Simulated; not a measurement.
# Phonon branches of GaIr

GaIr (space group Pm3̄m, No. 221), a = 3.020 Å. The plot shows phonons computed with PBEsol by density-functional perturbation theory on 4 × 4 × 4 wavevectors (a plane-wave cutoff of 1088 eV and 12 × 12 × 12 k-points), at the computed lattice constants. The density of states beside it is slightly smoothed.

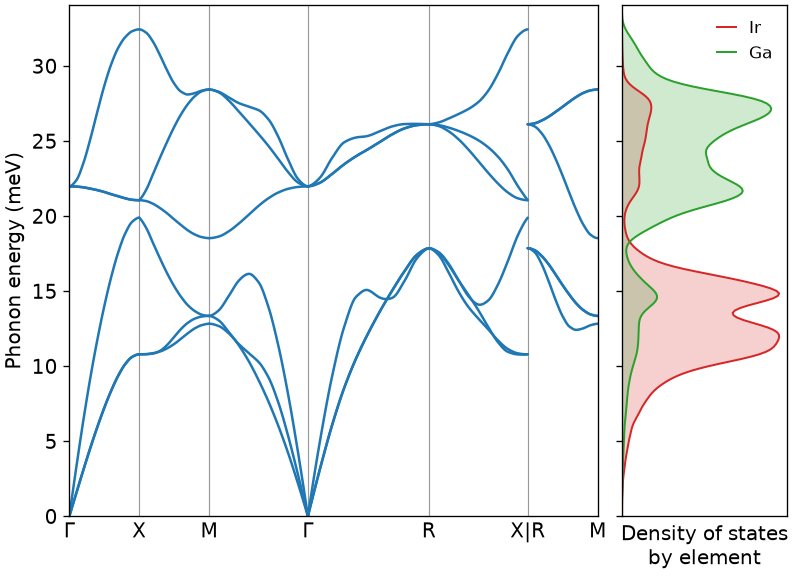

The top of the dispersion is 32.4 meV, reached at X. In the lowest 30 % of the frequency range Ir has 83 % of the density of states, in the highest quarter Ga has 84 %. Half of the modes lie below 18.6 meV. Along Γ–X, for example, the two lowest branches coincide: they are the transverse acoustic pair, which reaches 10.8 meV at X. With these modes the heat capacity at 300 K is 95 % of the Dulong–Petit value.

| point | frequencies (meV) |
| --- | --- |
| Γ | 0.0 (3×), 22.0 (3×) |
| X | 10.8 (2×), 19.9, 21.1 (2×), 32.4 |
| M | 12.8, 13.4 (2×), 18.5, 28.4 (2×) |
| R | 17.9 (3×), 26.1 (3×) |

The run (DFPT phonons, PBEsol, GaIr, 2 atoms, k-mesh 12×12×12, cutoff 1088.5 eV, q-mesh 4×4×4) took 14 min on 4 threads of AMD EPYC 7R43 (Zen 3), shared host.
